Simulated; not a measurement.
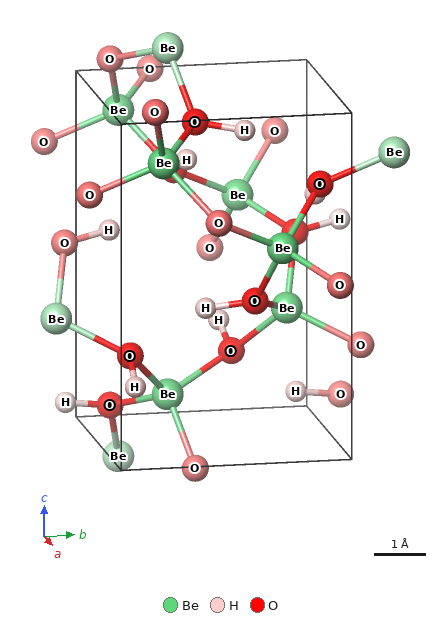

Figure 1. The structure (ball-and-stick view of the cell of the calculation, seen slightly off an axis; neighbours outside the cell are drawn fainter). Near neighbours in the crystal (not all of them lie inside the picture): Be has 4 O at 1.63 to 1.66 Å; H has 1 O at 0.99 Å; O has 2 Be at 1.63 to 1.66 Å and 1 H at 0.99 Å.

# BeH2O2: field-gradient calculation

- system: BeH2O2 (P2₁2₁2₁, 20 atoms in the cell)
- method: DFT, r2SCAN, plane-wave PAW, default files, scalar-relativistic, no spin polarisation

It belongs to a series of runs on one base structure; here: functional r2SCAN at the relaxed positions. Figures and captions count atoms from 1; the log counts them from 0 in places.

The input:
```yaml
crystal:
  lattice:
    - [4.5259, 0.0, 0.0]
    - [0.0, 4.6314, 0.0]
    - [0.0, 0.0, 7.0193]
  atoms:
    - { symbol: Be, position: [0.0427943343, 0.69210497, 0.6261501039] }
    - { symbol: Be, position: [0.4572056657, 0.30789503, 0.1261501039] }
    - { symbol: Be, position: [0.5427943343, 0.80789503, 0.3738498961] }
    - { symbol: Be, position: [0.9572056657, 0.19210497, 0.8738498961] }
    - { symbol: H, position: [0.2756777582, 0.0896122959, 0.5794194631] }
    - { symbol: H, position: [0.2243222418, 0.9103877041, 0.0794194631] }
    - { symbol: H, position: [0.7756777582, 0.4103877041, 0.4205805369] }
    - { symbol: H, position: [0.7243222418, 0.5896122959, 0.9205805369] }
    - { symbol: H, position: [0.3536103463, 0.4100441444, 0.7848927865] }
    - { symbol: H, position: [0.1463896537, 0.5899558556, 0.2848927865] }
    - { symbol: H, position: [0.8536103463, 0.0899558556, 0.2151072135] }
    - { symbol: H, position: [0.6463896537, 0.9100441444, 0.7151072135] }
    - { symbol: O, position: [0.1712551862, 0.1143027416, 0.0568879434] }
    - { symbol: O, position: [0.3287448138, 0.8856972584, 0.5568879434] }
    - { symbol: O, position: [0.6712551862, 0.3856972584, 0.9431120566] }
    - { symbol: O, position: [0.8287448138, 0.6143027416, 0.4431120566] }
    - { symbol: O, position: [0.1562945617, 0.3934404646, 0.7253640886] }
    - { symbol: O, position: [0.3437054383, 0.6065595354, 0.2253640886] }
    - { symbol: O, position: [0.6562945617, 0.1065595354, 0.2746359114] }
    - { symbol: O, position: [0.8437054383, 0.8934404646, 0.7746359114] }
kpoints:
  mp_grid: { grid: [5, 5, 4] }
scf:
  occupations: { method: fermi_dirac, width: 0.02 }
hamiltonian:
  xc: r2scan
  pseudopotentials: { kind: paw }
output:
  forces: true
  stress: true
  populations: true
  efg:
    quadrupole_moments_barn: { Be: 0.05288, H: 0.00285783, O: -0.02558 }
    contact_densities: true
```

Run on 1 thread of an x86-64 CPU, shared host.

Launched with:
```bash
dft run input.yaml --threads 1 --pin off --max-ram 2560MiB --backend cpu --events-out ev --progress --plain --runs-dir out
```

Log:
```
Engine: dft, x86_64-unknown-linux-gnu
Pseudopotentials: kind: paw
Pseudopotential: Be, paw, valence charge 2, recommended cutoff 500 eV (meta_gga), Be.paw
Pseudopotential: H, paw, valence charge 1, recommended cutoff 500 eV (meta_gga), H.paw
Pseudopotential: O, paw, valence charge 6, recommended cutoff 500 eV (meta_gga), O.paw
Functional definition: r2SCAN
  parameter k0 = 0.174
  parameter k1 = 0.065
  parameter a1 = 4.9479
  exchange = r2scan_x(k0 = k0, k1 = k1, a1 = a1)
  correlation = r2scan_c
Crystal: 20 atoms, lattice volume = 147.133 Å³
Basis set: ecut = 500 eV, 3761 PW (Γ), exchange–correlation on 144×144×216 points (64 copies of the dense FFT grid, shifted against one another)
Bands: 52, of which v1, the nominal top of the filled ones, is band 32 counted from 1 (31 counted from 0)
Symmetry: 4 space group operations
Space group: P212121 (ITA 19), of the structure as read, at distance tolerance 5.3e-5 Å
k-points: 27 of 100 (time reversal used)
Non-local potential: Be, projectors of the file, l = 0: 2, l = 1: 2, l = 2: 1
Non-local potential: H, projectors of the file, l = 0: 2, l = 1: 1
Non-local potential: O, projectors of the file, l = 0: 2, l = 1: 2, l = 2: 1
PAW form: soft (Blöchl's): semilocal exchange-correlation on the pseudo side does not see the compensation charge
PAW frozen core: Be, regenerated for the run's functional (the file was generated under x = pbe(κ = 0.804, μ = 0.2195149727645171), c = pbe(β = 0.06672455060314922))
PAW frozen core: O, regenerated for the run's functional (the file was generated under x = pbe(κ = 0.804, μ = 0.2195149727645171), c = pbe(β = 0.06672455060314922))
PAW one-centre angular grid: Be, 302 points (default); XC on 255 of its mesh's 2635 points in the sphere
PAW one-centre angular grid: H, 302 points (default); XC on 160 Gauss nodes
PAW one-centre angular grid: O, 302 points (default); XC on 160 Gauss nodes
Initial density: superposition of atomic densities (neutral atoms: chi_scale 0, normalization atom), corrected by the library's trained network
Initial wavefunctions: pseudopotential atomic-orbital guess
Functional: x = r2scan, c = r2scan; τ floored in thin density (d = 2e-4 eV/Å³)
SCF iter   1: F=—  HF=-5064.889030 eV  |F-HF|=—  |Δ(HF+E_count)|=         —  Δρ=7.06e-3  dr2=6.04e-2  dr2_τ=1.05e0  ethr=1.77e-3  ⟨swp⟩=6.9  Hψ=7015  notcnv=0  defer=160
preconditioner: auto → Resta (q_TF=auto, 2.375 Å⁻¹)  ε∞=2.5  [insulator: Δε(μ)=6.300 eV  Ē_g=19.701 eV  σ=0.020 eV  W_gap=1.00  n_scr=36 (ndim 8)  ℏωp=24.5 eV  f_vac=0.088  D(μ)=0.00/eV (n_scr^D=0)  ε∞_Penn≈2.5]
SCF iter   2: F=—  HF=-5065.241113 eV  |F-HF|=—  |Δ(HF+E_count)|=   3.52e-1  Δρ=4.40e-3  dr2=1.40e-2  dr2_τ=1.81e-3  ethr=9.44e-5  ⟨swp⟩=3.0  Hψ=2780  notcnv=0  defer=392
SCF iter   3: F=—  HF=-5065.244875 eV  |F-HF|=—  |Δ(HF+E_count)|=   3.76e-3  Δρ=9.53e-4  dr2=1.10e-3  dr2_τ=1.98e-4  ethr=2.19e-5  ⟨swp⟩=2.1  Hψ=1580  notcnv=0  defer=392
SCF iter   4: F=—  HF=-5065.244894 eV  |F-HF|=—  |Δ(HF+E_count)|=   1.88e-5  Δρ=2.44e-4  dr2=3.68e-5  dr2_τ=5.86e-6  ethr=1.72e-6  ⟨swp⟩=2.3  Hψ=1938  notcnv=0  defer=392
SCF iter   5: F=—  HF=-5065.245037 eV  |F-HF|=—  |Δ(HF+E_count)|=   1.43e-4  Δρ=6.20e-5  dr2=4.09e-6  dr2_τ=3.72e-7  ethr=5.75e-8  ⟨swp⟩=2.4  Hψ=1893  notcnv=0  defer=392
SCF iter   6: F=—  HF=-5065.245037 eV  |F-HF|=—  |Δ(HF+E_count)|=   6.19e-7  Δρ=2.87e-5  dr2=8.11e-7  dr2_τ=6.74e-8  ethr=6.39e-9  ⟨swp⟩=2.6  Hψ=2099  notcnv=0  defer=392
SCF iter   7: F=-5065.245037 eV  HF=-5065.245037 eV  |F-HF|=1.60e-8  |Δ(HF+E_count)|=   2.70e-8  Δρ=9.55e-6  dr2=7.14e-8  dr2_τ=5.31e-9  ethr=1.56e-10  ⟨swp⟩=13.0  Hψ=9229  notcnv=0
SCF 1 converged in 7 iterations: F = -5065.245037 eV  dr2 = 7.14e-8
  greatest PAW one-centre occupation: 0.868 electrons in one spin orbital (limit 2), on the O atom at site 19 (counted from 0), in its partial waves of l = 0
SCF converged after 7 iterations
Free energy (F): -5065.245037 eV
Harris-Foulkes:  -5065.245037 eV  (|F-HF|=1.60e-8)
Internal energy: -5065.245037 eV  (E = F + TS)
E sigma→0 (E₀):  -5065.245037 eV
Fermi energy:    3.933602 eV
--- Per-component energies (eV) ---
  E_band       = -379.956139
  E_kinetic    = 1616.557241
  E_local      = -3753.435500  (includes V_loc(G=0)·N_el)
  E_nonlocal   = 411.639182
  E_hartree    = 1317.071312
  E_xc         = -735.186090
  E_vxc        = -1041.356448  (∫ρ·V_xc dr)
  E_paw        = -1534.033918  (= ΣΔE_a)
  E_vpaw       = -314.544775  (= ΣTr[D̂ρ^β])
  E_aug_tail   = 0.004930  (compensation charges beyond the density's cutoff)
  E_vtau       = 67.043508  (kinetic-family band-sum trace: ∫τ·v_τ [+ j·A + Jᵃ·Aᵃ] dr)
  E_ewald      = -2387.558558
  E_core_change = -0.303635  (= ΣΔE_core)
  E_smearing   = -0.000000  (= −TS)
  E_closure    = -0.000000  (closes the sum)
  Σ components = -5065.245037   (vs F -5065.245037, Δ=0.00e0)
--- Forces (eV/Å), atoms counted from 1 ---
  atom   1  Be    -0.00154699    -0.00512722     0.00333523
  atom   2  Be     0.00154699     0.00512722     0.00333523
  atom   3  Be    -0.00154699     0.00512722    -0.00333523
  atom   4  Be     0.00154699    -0.00512722    -0.00333523
  atom   5  H      0.12095372    -0.40481205    -0.09305328
  atom   6  H     -0.12095372     0.40481205    -0.09305328
  atom   7  H      0.12095372     0.40481205     0.09305328
  atom   8  H     -0.12095372    -0.40481205     0.09305328
  atom   9  H     -0.38882189    -0.02758476    -0.20511642
  atom  10  H      0.38882189     0.02758476    -0.20511642
  atom  11  H     -0.38882189     0.02758476     0.20511642
  atom  12  H      0.38882189    -0.02758476     0.20511642
  atom  13  O      0.16683326    -0.29658565    -0.01059107
  atom  14  O     -0.16683326     0.29658565    -0.01059107
  atom  15  O      0.16683326     0.29658565     0.01059107
  atom  16  O     -0.16683326    -0.29658565     0.01059107
  atom  17  O      0.25924264     0.10046795     0.23712884
  atom  18  O     -0.25924264    -0.10046795     0.23712884
  atom  19  O      0.25924264    -0.10046795    -0.23712884
  atom  20  O     -0.25924264     0.10046795    -0.23712884
  max |Σ_I F_I| component: 1.67e-16 eV/Å
--- Stress (GPa, compression-positive) ---
       -3.820256       0.000000       0.000000
        0.000000      -2.932881      -0.000000
        0.000000      -0.000000      -2.492791
  P = ⅓ Tr σ = -3.0820 GPa (-30.820 kbar)
--- PAW observables at the nuclei: V_zz in 10²¹ V/m², potentials from the cell's mean, atoms counted from 1 ---
  atom   1  Be V_zz =    +0.062277   η = 0.7607   by run symmetry: allowed   C_q = +0.0796 MHz
            electrostatic potential = -238.628958 V   contact ρ = 237.637396 e/Å³
  atom   2  Be V_zz =    +0.062277   η = 0.7607   by run symmetry: allowed   C_q = +0.0796 MHz
            electrostatic potential = -238.628958 V   contact ρ = 237.637396 e/Å³
  atom   3  Be V_zz =    +0.062277   η = 0.7607   by run symmetry: allowed   C_q = +0.0796 MHz
            electrostatic potential = -238.628958 V   contact ρ = 237.637396 e/Å³
  atom   4  Be V_zz =    +0.062277   η = 0.7607   by run symmetry: allowed   C_q = +0.0796 MHz
            electrostatic potential = -238.628958 V   contact ρ = 237.637396 e/Å³
  atom   5  H  V_zz =    +3.280563   η = 0.0552   by run symmetry: allowed   C_q = +0.2267 MHz
            electrostatic potential = -35.426435 V   contact ρ = 2.803858 e/Å³
  atom   6  H  V_zz =    +3.280563   η = 0.0552   by run symmetry: allowed   C_q = +0.2267 MHz
            electrostatic potential = -35.426435 V   contact ρ = 2.803858 e/Å³
  atom   7  H  V_zz =    +3.280563   η = 0.0552   by run symmetry: allowed   C_q = +0.2267 MHz
            electrostatic potential = -35.426435 V   contact ρ = 2.803858 e/Å³
  atom   8  H  V_zz =    +3.280563   η = 0.0552   by run symmetry: allowed   C_q = +0.2267 MHz
            electrostatic potential = -35.426435 V   contact ρ = 2.803858 e/Å³
  atom   9  H  V_zz =    +3.216223   η = 0.0496   by run symmetry: allowed   C_q = +0.2222 MHz
            electrostatic potential = -35.440678 V   contact ρ = 2.804016 e/Å³
  atom  10  H  V_zz =    +3.216223   η = 0.0496   by run symmetry: allowed   C_q = +0.2222 MHz
            electrostatic potential = -35.440678 V   contact ρ = 2.804016 e/Å³
  atom  11  H  V_zz =    +3.216223   η = 0.0496   by run symmetry: allowed   C_q = +0.2222 MHz
            electrostatic potential = -35.440678 V   contact ρ = 2.804016 e/Å³
  atom  12  H  V_zz =    +3.216223   η = 0.0496   by run symmetry: allowed   C_q = +0.2222 MHz
            electrostatic potential = -35.440678 V   contact ρ = 2.804016 e/Å³
  atom  13  O  V_zz =   +10.367379   η = 0.4819   by run symmetry: allowed   C_q = -6.4124 MHz
            electrostatic potential = -617.552877 V   contact ρ = 2148.894530 e/Å³
  atom  14  O  V_zz =   +10.367379   η = 0.4819   by run symmetry: allowed   C_q = -6.4124 MHz
            electrostatic potential = -617.552877 V   contact ρ = 2148.894530 e/Å³
  atom  15  O  V_zz =   +10.367379   η = 0.4819   by run symmetry: allowed   C_q = -6.4124 MHz
            electrostatic potential = -617.552877 V   contact ρ = 2148.894530 e/Å³
  atom  16  O  V_zz =   +10.367379   η = 0.4819   by run symmetry: allowed   C_q = -6.4124 MHz
            electrostatic potential = -617.552877 V   contact ρ = 2148.894530 e/Å³
  atom  17  O  V_zz =   +10.267334   η = 0.4576   by run symmetry: allowed   C_q = -6.3506 MHz
            electrostatic potential = -617.562777 V   contact ρ = 2148.990458 e/Å³
  atom  18  O  V_zz =   +10.267334   η = 0.4576   by run symmetry: allowed   C_q = -6.3506 MHz
            electrostatic potential = -617.562777 V   contact ρ = 2148.990458 e/Å³
  atom  19  O  V_zz =   +10.267334   η = 0.4576   by run symmetry: allowed   C_q = -6.3506 MHz
            electrostatic potential = -617.562777 V   contact ρ = 2148.990458 e/Å³
  atom  20  O  V_zz =   +10.267334   η = 0.4576   by run symmetry: allowed   C_q = -6.3506 MHz
            electrostatic potential = -617.562777 V   contact ρ = 2148.990458 e/Å³
--- Band table (eV; the first three rows and the last of 27) ---
  k-point 0: bands = ["-18.8077", "-18.1101", "-17.8732", "-17.4758", "-17.4434", "-17.4190", "-17.1677", "-16.8722", "-5.1115", "-5.0124", "-4.9049", "-4.3954", "-4.2594", "-4.2160", "-4.1449", "-4.0145", "-3.1395", "-1.7724", "-1.7012", "-1.6986", "-1.6621", "-1.5064", "-1.4762", "-1.1976", "-0.9968", "-0.6137", "-0.2275", "0.4458", "0.5633", "0.5799", "0.7852", "0.7924", "7.0542", "10.1415", "10.4365", "10.8197", "10.9195", "12.0767", "12.7495", "13.0622", "13.8514", "14.7137", "14.8669", "15.2871", "15.5330", "15.6376", "15.7865", "16.3886", "16.4560", "16.4714", "16.5427", "17.2023"]
  k-point 1: bands = ["-18.7473", "-18.3215", "-17.6859", "-17.4710", "-17.4527", "-17.4270", "-17.1399", "-16.9238", "-5.1184", "-4.9651", "-4.9210", "-4.5207", "-4.2722", "-4.1486", "-4.1387", "-4.0130", "-2.9852", "-2.1311", "-1.8401", "-1.7782", "-1.5620", "-1.3099", "-1.2766", "-1.2150", "-0.8348", "-0.4653", "-0.3488", "0.4541", "0.5293", "0.5749", "0.5772", "0.7408", "7.4026", "9.2822", "10.9776", "10.9862", "11.0938", "12.0693", "12.4446", "12.6722", "14.1145", "14.6745", "15.0759", "15.2100", "15.6106", "15.6801", "15.9619", "16.1010", "16.3569", "16.6705", "16.8868", "17.2672"]
  k-point 2: bands = ["-18.5750", "-18.5750", "-17.5199", "-17.5199", "-17.4456", "-17.4456", "-17.0440", "-17.0440", "-5.0678", "-5.0678", "-4.7336", "-4.7336", "-4.2270", "-4.2270", "-4.0389", "-4.0389", "-2.6045", "-2.6045", "-1.8690", "-1.8690", "-1.4012", "-1.4012", "-1.1316", "-1.1316", "-0.6027", "-0.6027", "0.0101", "0.0101", "0.5074", "0.5074", "0.6341", "0.6341", "8.2505", "8.2505", "11.1264", "11.1264", "11.7908", "11.7908", "12.1489", "12.1489", "14.5667", "14.5667", "15.2102", "15.2102", "15.5262", "15.5262", "16.0855", "16.0855", "16.6678", "16.6678", "17.1511", "17.1511"]
  k-point 26: bands = ["-18.0336", "-18.0336", "-17.8272", "-17.8272", "-17.4628", "-17.4628", "-17.3513", "-17.3513", "-4.9287", "-4.9287", "-4.7405", "-4.7405", "-4.4644", "-4.4644", "-4.2581", "-4.2581", "-2.4797", "-2.4797", "-2.1377", "-2.1377", "-1.1446", "-1.1446", "-0.9553", "-0.9553", "-0.0509", "-0.0509", "0.1124", "0.1124", "0.3349", "0.3349", "0.5186", "0.5186", "10.0706", "10.0706", "10.7290", "10.7290", "11.9989", "11.9989", "12.7287", "12.7287", "13.6189", "13.6189", "14.1323", "14.1323", "14.6683", "14.6683", "15.2259", "15.2259", "16.1482", "16.1482", "16.3939", "16.3939"]
--- Löwdin populations: 20 sites ---
  site symbol       q [e]
     0     Be      0.4035
     1     Be      0.4035
     2     Be      0.4035
     3     Be      0.4035
     4      H      0.6233
     5      H      0.6233
     6      H      0.6233
     7      H      0.6233
     8      H      0.6289
     9      H      0.6289
    10      H      0.6289
    11      H      0.6289
    12      O      7.0411
    13      O      7.0411
    14      O      7.0411
    15      O      7.0411
    16      O      7.0392
    17      O      7.0392
    18      O      7.0392
    19      O      7.0392
  spilling = 0.016495 (of n_electrons = 64.000000)
```

File populations.tsv:
```
# site	symbol	l	j	q
# orbitals = lowdin
# n_electrons = 64.000000
# spilling = 0.016495
0	Be	0_2S	-	0.403450
1	Be	0_2S	-	0.403450
2	Be	0_2S	-	0.403450
3	Be	0_2S	-	0.403450
4	H	0_1S	-	0.623332
5	H	0_1S	-	0.623332
6	H	0_1S	-	0.623332
7	H	0_1S	-	0.623332
8	H	0_1S	-	0.628936
9	H	0_1S	-	0.628936
10	H	0_1S	-	0.628936
11	H	0_1S	-	0.628936
12	O	0_2S	-	1.712239
12	O	1_2P	-	5.328907
13	O	0_2S	-	1.712239
13	O	1_2P	-	5.328907
14	O	0_2S	-	1.712239
14	O	1_2P	-	5.328907
15	O	0_2S	-	1.712239
15	O	1_2P	-	5.328907
16	O	0_2S	-	1.713701
16	O	1_2P	-	5.325515
17	O	0_2S	-	1.713701
17	O	1_2P	-	5.325515
18	O	0_2S	-	1.713701
18	O	1_2P	-	5.325515
19	O	0_2S	-	1.713701
19	O	1_2P	-	5.325515
```

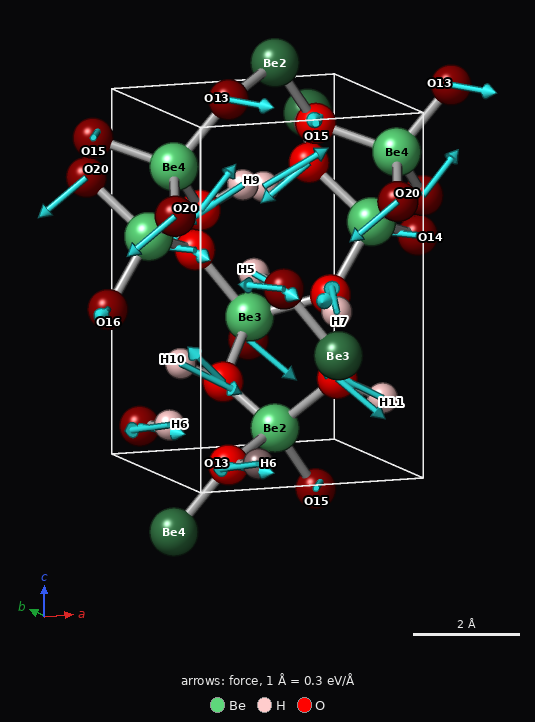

Figure 2. Forces on the atoms as teal arrows (ball-and-stick view of the cell of the calculation, seen slightly off an axis; neighbours outside the cell are drawn fainter; atoms are numbered from 1 in the order of the input); the smallest are left out. The largest act on H9, H10, H11, H12 (0.44 eV/Å); H5, H6, H7, H8 (0.43 eV/Å); O17, O18, O19, O20 (0.37 eV/Å); O13, O14, O15, O16 (0.34 eV/Å). The geometry is not a stationary point of this energy.

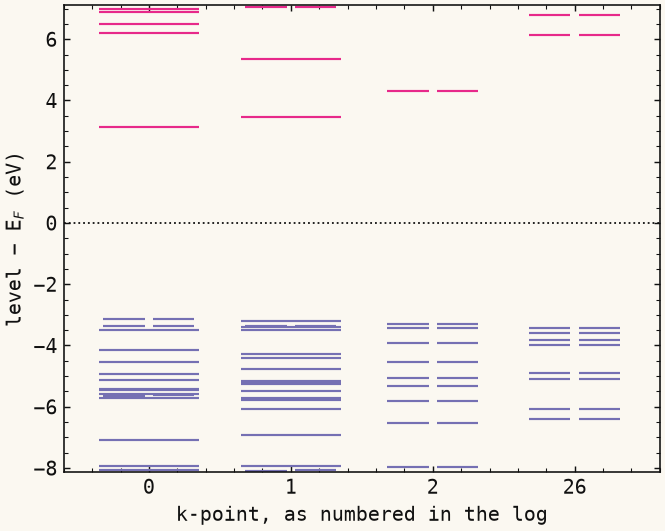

Figure 3. Kohn–Sham levels near the Fermi level (dotted) at the few k-points that the log prints; levels within 0.02 eV of each other stand side by side. Among these points the highest filled and lowest empty levels are 6.26 eV apart, which is the gap on the mesh.

Summary:

| quantity | value |
| --- | --- |
| outcome | converged |
| space group (tolerance 0.01 Å) | P2₁2₁2₁ (19) |
| electrons treated | 64 |
| free energy | −5065.2450 eV |
| Fermi energy | 3.934 eV |
| gap on the k-point mesh | 6.26 eV |
| pressure | −3.08 GPa |
| field gradient V_zz (10²¹ V/m²) | Be 0.0623, Be 0.0623, Be 0.0623, Be 0.0623, H 3.28, H 3.28, H 3.28, H 3.28 (the first 8 of 20 sites) |
| largest force (length of the vector) | 0.440 eV/Å |
| wall time | 25 s |
| peak memory | 0.75 GiB |
